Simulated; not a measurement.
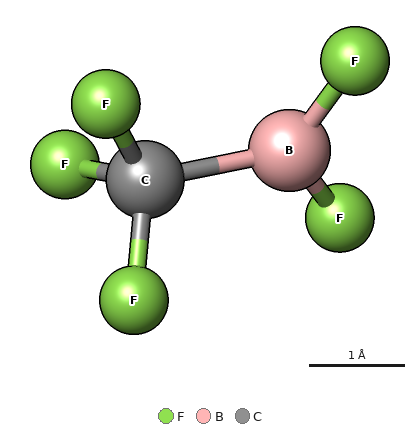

Figure 1. The structure (ball-and-stick view, seen at a tilt). Bond lengths as drawn: B–C 1.62 Å, B–F 1.30 to 1.31 Å and C–F 1.34 Å.

## Single-point calculation, with input and output: CBF5

System: CBF5.
Method: RKS PBE0-D4/def2-TZVPP.

The geometry comes from this level: PBE0-D4/def2-TZVP.

## Log
```
Functional definition: PBE0
  name "PBE0"
  cite "Adamo & Barone, J. Chem. Phys. 110, 6158 (1999) doi:10.1063/1.478522"
  cite "Perdew, Burke & Ernzerhof, Phys. Rev. Lett. 77, 3865 (1996) doi:10.1103/PhysRevLett.77.3865"
  parent pbe
  parameter a = 0.25
  parameter kappa = 0.804
  parameter beta = 0.06672455060314922
  exchange = (1 - a)*pbe_x(kappa = kappa, mu = beta*pi^2/3) + a*exact_x
  correlation = pbe_c(beta = beta)
1129 factors; their error is unknown
mean field evaluation 1: about -15289.6844 eV, gradient 4.9e1 eV
mean field evaluation 2: about -15286.7501 eV, gradient 6.9e1 eV
mean field evaluation 4: about -15292.6481 eV, gradient 1.0e0 eV
mean field evaluation 8: about -15292.7009 eV, gradient 3.3e-2 eV
mean field -15292.70089056 eV, -561.9963919632 hartree, gradient 2.6e-5 eV, S^2 0.000000; 0 other end points of the search recorded, 0 dependent functions left out
reference -15292.70091368 eV, -561.9963928129 hartree; 28, 28 occupied and 189, 189 virtual orbitals, 1129 factors
Total energy: -15292.80316152 eV, -562.0001503514 hartree
```

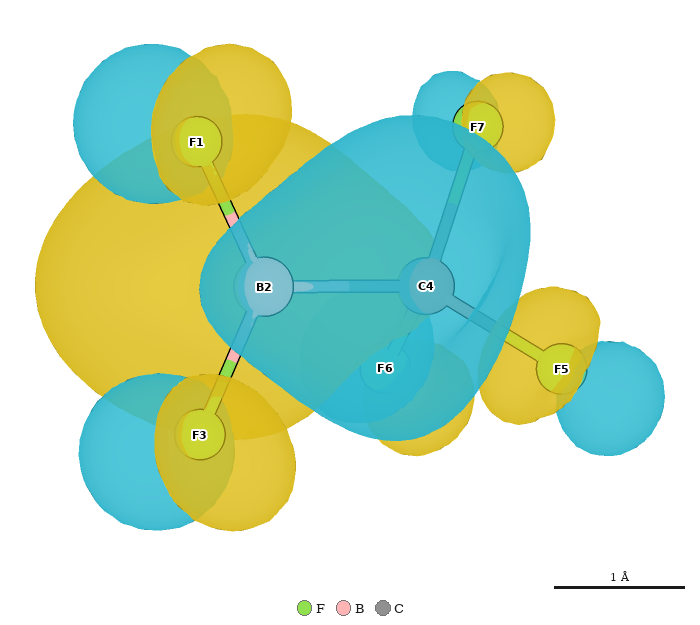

Figure 2. The LUMO at ±0.08 Å⁻³ᐟ² (yellow and cyan are the two phases), seen at an oblique angle. It lies mainly on B2 (50 %), C4 (15 %), F1 (10 %) and F3 (10 %). Its energy is −1.18 eV.

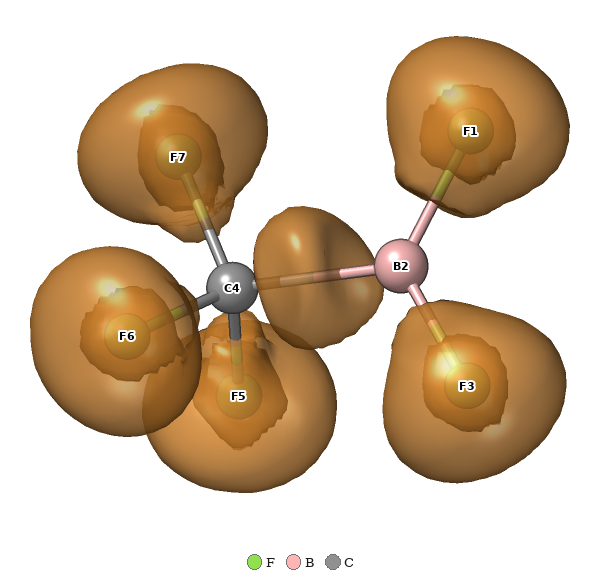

Figure 3. Isosurface of the ELF at 0.75 (orange), seen at a tilt. Core shells and regions of very low density are left out. Values along some short contacts: C–F (1.34 Å): the ELF peaks at about 0.85 between the atoms, which marks a shared but strongly polarised pair.

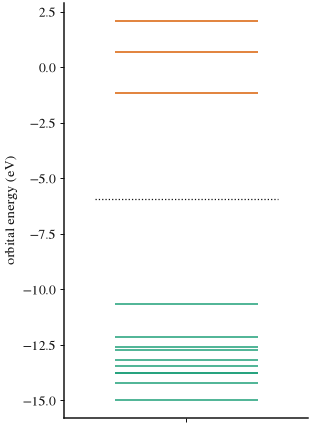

Figure 4. Orbital energies near the frontier; the dotted line parts filled from empty levels, and levels within 0.02 eV of each other stand side by side. Highest filled −10.66 eV, lowest empty −1.18 eV, 9.48 eV apart.

The run was set up as follows.

## The input
```yaml
crystal:
  periodic: [false, false, false]
  atoms:
    - {symbol: F, position_ang: [1.242809, -1.388940, 0.665705]}
    - {symbol: B, position_ang: [0.082445, -0.883454, 0.349006]}
    - {symbol: F, position_ang: [-1.007819, -1.581419, 0.518709]}
    - {symbol: C, position_ang: [-0.027619, 0.609792, -0.257007]}
    - {symbol: F, position_ang: [-0.594392, 0.585126, -1.473913]}
    - {symbol: F, position_ang: [-0.794251, 1.383072, 0.528469]}
    - {symbol: F, position_ang: [1.160127, 1.207822, -0.376769]}
basis:
  gaussian: {orbitals: def2-TZVPP}
hamiltonian: {xc: pbe0, dispersion: d4}
output: {orbitals: {seedname: orbitals}}
```

Launch command:
```bash
dft run in.yaml --threads 4 --pin off --events-out ev --progress --plain --max-ram 10444MiB
```

## Key numbers

```tsv
quantity	value
outcome	converged
total energy	−15292.8032 eV
mean-field energy	−15292.7009 eV
dispersion energy	−0.1022 eV
SCF solution under orbital rotations	stable
HOMO	−10.66 eV
LUMO	−1.18 eV
hardware	4 threads of Arm Neoverse V2, 23 GiB of memory available, shared host
wall time	1.9 s (CPU time 6.9 s)
peak memory	0.46 GiB
```
